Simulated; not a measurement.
## Run report: TaCuN2, Wannier-function calculation

TaCuN2 (R-3m, 4 atoms in the cell), computed with DFT, PBE, plane waves, PAW, no spin polarisation.

The structure derives from an entry of the Crystallography Open Database. The geometry comes from this level: r2SCAN. It belongs to a series of runs on one base structure; here: one more shell.

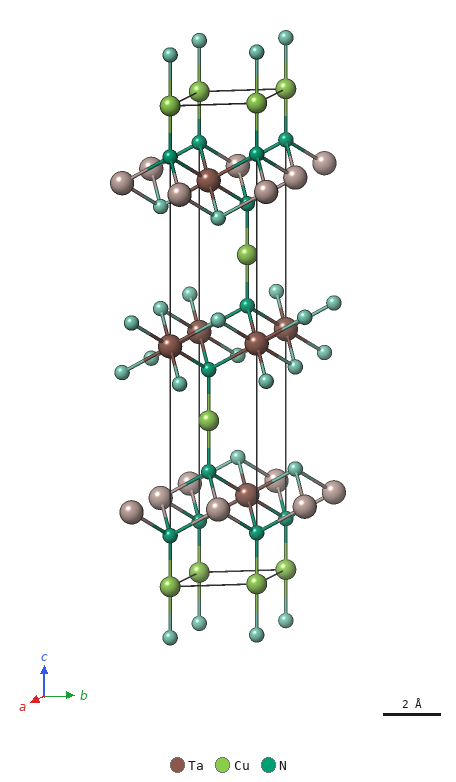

*The structure as given in the input (ball-and-stick view of the cell 3 times as large as that of the calculation, set on its symmetry axes, seen slightly off an axis; neighbours outside the cell are drawn fainter). An atom can appear more than once, as a periodic image.*

Summary

| quantity | value |
| --- | --- |
| outcome | converged |
| space group (tolerance 0.01 Å) | R-3m (166) |
| electrons treated | 42 |
| free energy | −17327.5511 eV |
| total spread of the Wannier functions | 22.819 Å² |
| Fermi energy | 13.032 eV |
| gap on the k-point mesh | 0.50 eV |
| hardware | 4 threads of Arm Neoverse V2, 24 GiB of memory available, shared host |
| wall time | 10 s (CPU time 33 s) |
| peak memory | 0.44 GiB |

Notes

Settings chosen away from the usual ones: one more shell. Spin–orbit coupling is left out, which matters for Ta.

The input
```yaml
crystal:
  lattice:
    - [1.5697417306, 0.9062908107, 5.7952954583]
    - [-1.5697417306, 0.9062908107, 5.7952954583]
    - [0.0, -1.8125816214, 5.7952954583]
  atoms:
    - { symbol: Ta, position: [0.5, 0.5, 0.5] }
    - { symbol: Cu, position: [0.0, 0.0, 0.0] }
    - { symbol: "N", position: [0.1061254963, 0.1061254963, 0.1061254963] }
    - { symbol: "N", position: [0.8938745037, 0.8938745037, 0.8938745037] }
kpoints:
  mp_grid: { grid: [8, 8, 8] }
  band_path:
    path:
      - [[0.0, 0.0, 0.0], [0.5, 0.5, 0.5], [0.8170293872881, 0.1829706127119, 0.5]]
      - [[0.5, -0.1829706127119, 0.1829706127119], [0.5, 1.67130824742e-17, 1.67130824742e-17], [0.0, 0.0, 0.0], [0.3414853063559, -0.3414853063559, 5.12052297431e-18]]
      - [[0.6585146936441, 3.34261649484e-17, 0.3414853063559], [0.5, 3.34261649484e-17, 0.5], [0.0, 0.0, 0.0]]
    npoints: 10
hamiltonian:
  xc: pbe
scf:
  occupations: { method: fixed }
  n_extra_bands: 17
output:
  forces: false
  stress: false
  eigenvalues: true
  wannier:
    kmesh: [6, 6, 6]
    projections:
      - { species: Cu, l: d, shell: 3 }
      - { species: Ta, l: d, shell: 5 }
      - { species: "N", l: p, shell: 2 }
      - { species: Cu, l: s, shell: 4 }
    minimise: true
    write_hr: true
    conv_tol: 1.0e-08
    max_iter: 1000
    disentanglement: { window: [3.03, 22.54], frozen_window: [7.03, 14.54] }
```

File wannier.win
```
! dft wannier90 interface
! projections by site (counted from 0) and shell: 1 3D, 0 5D, 2 2P, 3 2P, 1 4S
! states of the run's bands (counted from 1): 1-29
num_bands = 29
num_wann  = 17
num_iter  = 2000
conv_tol = 1e-8
conv_window = 5
dis_win_min = 3.03
dis_win_max = 22.54
dis_froz_min = 7.03
dis_froz_max = 14.54
dis_num_iter = 10000
guiding_centres = true
ws_search_size = 3 2 2
write_hr = true

begin unit_cell_cart
Ang
       1.5697417305825943       0.9062908107100495             5.7952954583
      -1.5697417305825943       0.9062908107100495             5.7952954583
                      0.0      -1.8125816214200983             5.7952954583
end unit_cell_cart

begin atoms_frac
Ta                       0.5                      0.5                      0.5
Cu                       0.0                      0.0                      0.0
N               0.1061254963             0.1061254963             0.1061254963
N               0.8938745037             0.8938745037             0.8938745037
end atoms_frac

mp_grid = 6 6 6
```

Launch command:
```bash
dft run input.yaml --threads 4 --pin off --max-ram 3686MiB --backend cpu --events-out ev --progress --plain --runs-dir out
```

Output
```
basis.fft_grid_basis auto: the FFT boxes are laid along the combinations [[1, 0, -1], [0, 1, -1], [0, 0, 1]] of the cell's own vectors, 3.139, 3.139 and 6.072 Å long. The dense box has 24×24×45 points. Along the cell's own vectors, as sized, it would have 45×45×45, 3.52 times as many. Of the 12 symmetry operations that the crystal satisfies within crystal.symmetry.tolerance (time reversal apart; of a slab, those that keep its plane) the dense box along the cell's own vectors carries 12, and the one as laid loses 8 of those. basis.fft_grid_basis: typed keeps the cell's own vectors: state it where this run's energies or levels are differenced outside the engine with another run's, or held beside a run that keeps those vectors.
scf.n_extra_bands = 17 over 21 filled bands (N_el = 42.0): the run solves 38 bands
Engine: dft, aarch64-unknown-linux-gnu
Pseudopotentials: kind: paw
Pseudopotential: Ta, paw, valence charge 13, recommended cutoff 420 eV (normal), Ta.paw
Pseudopotential: Cu, paw, valence charge 19, recommended cutoff 420 eV (normal), Cu.paw
Pseudopotential: N, paw, valence charge 5, recommended cutoff 420 eV (normal), N.paw
Functional definition: PBE
  parameter kappa = 0.804
  parameter beta = 0.06672455060314922
  exchange = pbe_x(kappa = kappa, mu = beta*pi^2/3)
  correlation = pbe_c(beta = beta)
Crystal: 4 atoms, lattice volume = 49.468 Å³
Basis set: ecut = 420 eV, 973 PW (Γ), FFT grids on a1−a3, a2−a3, a3
Bands: 38, of which v1, the nominal top of the filled ones, is band 21 counted from 1 (20 counted from 0)
Symmetry: 12 space group operations
Space group: R-3m (ITA 166), of the structure as read, at distance tolerance 3.7e-5 Å
k-points: 65 of 512
Non-local potential: Ta, projectors of the file, l = 0: 3, l = 1: 2, l = 2: 2, l = 3: 1
Non-local potential: Cu, projectors of the file, l = 0: 3, l = 1: 2, l = 2: 3, l = 3: 1
Non-local potential: N, projectors of the file, l = 0: 2, l = 1: 2, l = 2: 1
PAW form: soft (Blöchl's): semilocal exchange-correlation on the pseudo side does not see the compensation charge
PAW one-centre angular grid: Ta, 590 points (default); XC on 64 Gauss nodes
PAW one-centre angular grid: Cu, 590 points (default); XC on 64 Gauss nodes
PAW one-centre angular grid: N, 110 points (default); XC on 64 Gauss nodes
Initial density: superposition of atomic densities (neutral atoms: chi_scale 0, normalization atom), corrected by the library's trained network
Initial wavefunctions: pseudopotential atomic-orbital guess
Functional: x = pbe(κ = 0.804, μ = 0.2195149727645171), c = pbe(β = 0.06672455060314922)
SCF iter   1: F=—  HF=-17327.550257 eV  |F-HF|=—  |Δ(HF+E_count)|=         —  Δρ=3.71e-3  dr2=4.96e-3  ethr=1.77e-3  ⟨swp⟩=4.3  Hψ=8320  notcnv=0  defer=908
preconditioner: auto → none  [insulator: Δε(μ)=0.529 eV  Ē_g=16.091 eV  n_scr=16 (ndim 8)  ℏωp=26.9 eV  f_vac=0.002  ε∞_Penn≈3.8]
SCF iter   2: F=—  HF=-17327.552804 eV  |F-HF|=—  |Δ(HF+E_count)|=   2.55e-3  Δρ=5.27e-3  dr2=1.20e-2  ethr=1.18e-5  ⟨swp⟩=2.0  Hψ=4037  notcnv=0  defer=975
SCF iter   3: F=—  HF=-17327.551439 eV  |F-HF|=—  |Δ(HF+E_count)|=   1.37e-3  Δρ=2.81e-3  dr2=3.50e-3  ethr=1.18e-5  ⟨swp⟩=2.1  Hψ=3057  notcnv=0  defer=975
SCF iter   4: F=—  HF=-17327.551066 eV  |F-HF|=—  |Δ(HF+E_count)|=   3.73e-4  Δρ=7.80e-4  dr2=3.04e-4  ethr=8.32e-6  ⟨swp⟩=2.0  Hψ=2134  notcnv=0  defer=954
SCF iter   5: F=—  HF=-17327.551052 eV  |F-HF|=—  |Δ(HF+E_count)|=   1.48e-5  Δρ=1.61e-4  dr2=6.22e-6  ethr=7.23e-7  ⟨swp⟩=1.9  Hψ=2255  notcnv=0  defer=765
SCF iter   6: F=—  HF=-17327.551058 eV  |F-HF|=—  |Δ(HF+E_count)|=   6.20e-6  Δρ=6.94e-5  dr2=1.05e-6  ethr=1.48e-8  ⟨swp⟩=2.0  Hψ=2429  notcnv=0  defer=761
SCF iter   7: F=—  HF=-17327.551059 eV  |F-HF|=—  |Δ(HF+E_count)|=   1.08e-6  Δρ=2.05e-5  dr2=1.11e-7  ethr=2.50e-9  ⟨swp⟩=2.0  Hψ=2247  notcnv=0  defer=761
SCF iter   8: F=-17327.551059 eV  HF=-17327.551059 eV  |F-HF|=1.89e-9  |Δ(HF+E_count)|=   1.13e-7  Δρ=4.27e-6  dr2=5.78e-9  ethr=2.38e-10  ⟨swp⟩=8.4  Hψ=12470  notcnv=0
SCF 1 converged in 8 iterations: F = -17327.551059 eV  dr2 = 5.78e-9
  greatest PAW one-centre occupation: 1.000 electrons in one spin orbital (limit 2), on the Cu atom at site 1 (counted from 0), in its partial waves of l = 0
NSCF: frozen V_eff on 73 k-points
NSCF: frozen V_eff on 35 k-points
the Wannier pass solved 35 of the 216 points of its mesh, and has the states at the others by symmetry: states obtained by the crystal's operations at points that were solved too leave a residual of 4.79e-13 eV (read by the count's bands and the next), within 8.33e-6 eV
SCF converged after 8 iterations
Free energy (F): -17327.551059 eV
Harris-Foulkes:  -17327.551059 eV  (|F-HF|=1.89e-9)
Internal energy: -17327.551059 eV  (E = F + TS)
E sigma→0 (E₀):  -17327.551059 eV
Fermi energy:    13.031720 eV
--- Per-component energies (eV) ---
  E_band       = -570.020435
  E_kinetic    = 925.942621
  E_local      = -6075.316852  (includes V_loc(G=0)·N_el)
  E_nonlocal   = 498.031654
  E_hartree    = 2579.350085
  E_xc         = -427.086399
  E_vxc        = -470.806126  (∫ρ·V_xc dr)
  E_paw        = -10315.998484  (= ΣΔE_a)
  E_vpaw       = -606.572939  (= ΣTr[D̂ρ^β])
  E_aug_tail   = 0.000620  (compensation charges beyond the density's cutoff)
  E_ewald      = -4512.474304
  E_smearing   = -0.000000  (= −TS)
  E_closure    = 0.000000  (closes the sum)
  Σ components = -17327.551059   (vs F -17327.551059, Δ=0.00e0)
--- Band table (eV; the first three rows and the last of 65) ---
  k-point 0: bands = ["-98.8714", "-56.4812", "-56.1430", "-56.1430", "-55.7913", "-22.3827", "-22.0617", "-22.0617", "-3.2957", "-0.5330", "5.3506", "7.5495", "7.5495", "9.5676", "10.5492", "11.0915", "11.0915", "11.2599", "11.2599", "11.9883", "11.9883", "14.3007", "14.3007", "14.6198", "17.3482", "20.5287", "20.9798", "20.9798", "22.7025", "24.2581", "28.7403", "28.7403", "29.0303", "29.0303", "29.8923", "31.2325", "31.2325", "32.9159"]
  k-point 1: bands = ["-98.8714", "-56.4812", "-56.1438", "-56.1432", "-55.7863", "-22.3660", "-22.1567", "-22.0819", "-3.0034", "-0.6967", "5.6378", "7.3420", "7.7537", "9.5436", "10.6565", "10.9757", "11.0653", "11.1950", "11.2777", "11.4680", "11.6302", "14.5182", "14.7947", "14.9711", "17.6196", "19.6539", "20.8441", "22.2081", "22.7877", "24.9097", "26.5106", "27.5761", "27.8319", "29.1556", "29.4827", "32.9348", "33.7546", "34.4084"]
  k-point 2: bands = ["-98.8713", "-56.4810", "-56.1458", "-56.1437", "-55.7744", "-22.3812", "-22.3235", "-22.1303", "-2.2921", "-1.0446", "6.3601", "7.1724", "8.1990", "8.7279", "10.2717", "10.4268", "10.7118", "11.2053", "11.3349", "11.7136", "12.0338", "14.4693", "15.3667", "15.9424", "17.7385", "19.3987", "20.6595", "22.2540", "23.3454", "24.4085", "26.0971", "26.3065", "27.2503", "28.5318", "31.0058", "31.6322", "33.0718", "34.7872"]
  k-point 64: bands = ["-98.8714", "-56.4813", "-56.1430", "-56.1430", "-55.7912", "-22.3831", "-22.0617", "-22.0617", "-3.1068", "-0.9641", "6.6884", "7.6867", "7.6867", "8.4913", "9.6522", "10.3373", "10.3373", "11.1026", "11.1026", "13.0317", "13.0317", "14.2375", "14.2375", "16.0039", "17.6918", "19.8502", "20.5153", "20.5153", "21.3063", "27.1521", "28.1874", "28.1874", "29.4358", "29.4358", "29.7243", "30.1764", "34.4464", "34.4464"]
Wannier search: line search 1 of at most 1000: gauge-dependent spread (as the search counts it) 12.7622570 Å², largest recent change 4.5e0 Å² and fall left 1.3e-1 Å² against conv_tol 1.0e-8 Å², 0 stops escaped
Wannier search: line search 100 of at most 1000: gauge-dependent spread (as the search counts it) 8.7677906 Å², largest recent change 1.8e-5 Å² and fall left 1.8e-6 Å² against conv_tol 1.0e-8 Å², 1 stop escaped
WARN: [file] 1588 periodic images of 1512 elements of H(R) lie 4.88e-4 to 1.95e-3 Å beyond their element's nearest image, near the 9.77e-4 Å window within which an element is shared among its images; whether they share it moves the interpolated H(k) by 2.8e-2 eV (Frobenius norm, root mean square over the Brillouin zone); at the model's own mesh points H(k) does not change
```

File wannier.spreads.toml
```
omega_i_ang2 = 20.922029235858503
omega_d_ang2 = 0.20642701078299913
omega_od_ang2 = 1.6908464058763208
omega_total_ang2 = 22.819302652517823
least_projectability = 0.0035150522166238454
b_vectors_match_mmn = true
n_iter = 180
converged = true
rejected_fitted_steps = 6
dis_converged = true
dis_n_iter = 290
dis_n_moved = 0
dis_level_miss = 0.0007966224370913725

[[wannier]]
r = [-0.000028799999971120553, -0.00000729265954771934, -0.0005517530254490615]
spread = 0.38449805423476957

[[wannier]]
r = [0.000016947631117171607, 0.000006986540985638165, -0.0005550886705301005]
spread = 0.3844986645887735

[[wannier]]
r = [-0.023880330343365844, 0.013800747309161981, 0.00005550901687024995]
spread = 0.48811180277960287

[[wannier]]
r = [0.000028646190924590092, -0.02758616893301605, 0.0000610690838368423]
spread = 0.488199085556032

[[wannier]]
r = [0.02390090632194074, 0.013784782307357652, 0.00005769188311376857]
spread = 0.4882451925466061

[[wannier]]
r = [0.0019375382499852455, -0.005661761063353217, 15.525553739396424]
spread = 1.288825985760866

[[wannier]]
r = [-0.0036698536607009864, 0.004575194330513543, 15.525550631357255]
spread = 1.2890913391903212

[[wannier]]
r = [0.002515004832909651, 0.006562613999550938, 1.8575042889475417]
spread = 1.2945585914023723

[[wannier]]
r = [-0.005320734907375902, -0.005354601973823681, 1.8574353507670986]
spread = 1.2948090983382814

[[wannier]]
r = [0.0016411493453287573, 0.001055955923438839, 15.62571662771549]
spread = 1.3046279009209343

[[wannier]]
r = [0.0026590118264465086, -0.0011646224972851416, 1.7560310963316823]
spread = 1.325852463705397

[[wannier]]
r = [0.0003712367160326637, -0.00021795384126640447, 8.698397029228717]
spread = 1.432901188977084

[[wannier]]
r = [-0.0003287607252613146, -0.00021811686669021807, 8.69844564335014]
spread = 1.4329354642911056

[[wannier]]
r = [0.000022454550664288957, 0.00047370160878351604, 8.69867711075377]
spread = 1.4339336489382646

[[wannier]]
r = [-0.00005639112591906694, 0.0014564136357657037, 8.686940133254707]
spread = 2.829111996627404

[[wannier]]
r = [-0.000031884208717425276, -0.0015338677159658324, 8.686949171652657]
spread = 2.829283778484779

[[wannier]]
r = [1.5697541821299332, -0.906312646581931, 0.014074492116572126]
spread = 2.8298183961751344

[[curvature_check]]
after_line_search = 51
omega_tilde_before_ang2 = 8.818824737963157
krylov_steps = 120
lowest_ritz_value_ang2 = -0.004491250155715588
residual_ang2 = 2.3312796751994995e-17
settled = true
first_negative_step = 6
curvature_along_ang2 = -0.004491357087085261
angle_rad = 0.691361982308324
omega_tilde_after_ang2 = 8.818000876716658
outcome = "escaped"

[[curvature_check]]
after_line_search = 127
omega_tilde_before_ang2 = 8.76776761580866
krylov_steps = 120
lowest_ritz_value_ang2 = -9.600796216543911e-5
residual_ang2 = 1.5226704122604134e-7
settled = true
first_negative_step = 24
curvature_along_ang2 = -3.274023830436133e-5
angle_rad = 0.07256473484674113
omega_tilde_after_ang2 = 8.767767443471907
outcome = "escaped"

[[curvature_check]]
after_line_search = 159
omega_tilde_before_ang2 = 8.767763201622069
krylov_steps = 120
lowest_ritz_value_ang2 = 3.982507300070154e-7
residual_ang2 = 2.4902174126446297e-6
settled = false
outcome = "no-negative-curvature"

[[curvature_check]]
after_line_search = 180
omega_tilde_before_ang2 = 1.89727341665932
krylov_steps = 64
lowest_ritz_value_ang2 = 1.4228701078141383e-6
residual_ang2 = 1.4873065440228537e-14
settled = true
outcome = "no-negative-curvature"
```
